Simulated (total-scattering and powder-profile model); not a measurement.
# Thermal motion in the pair distribution function of Sr₈Co₈O₂₃

Sr₈Co₈O₂₃, tetragonal, space group I4/mmm (No. 139); a = 10.999 Å and c = 7.746 Å (computed by DFT). G(r) was computed for neutrons from the same positions with three strengths of thermal motion, and cut at Q = 25 Å⁻¹.

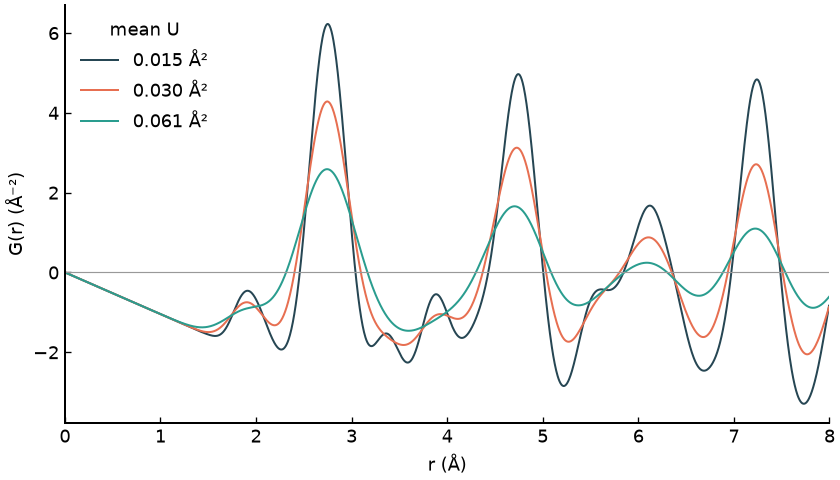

The highest peak shown, at 2.75 Å, sinks from 6.2 to 2.6 Å⁻² as the mean square displacement of the atoms (along one direction) goes from 0.015 to 0.061 Å². A pair's distance spreads by the displacements of both atoms, so its peak has the variance Uᵢ + Uⱼ; the number of pairs, and with it the area, stays. The model lets near neighbours move partly together, which keeps the first peaks sharper than the far ones. Whether Sr₈Co₈O₂₃ takes this structure at room conditions isn't tested here.
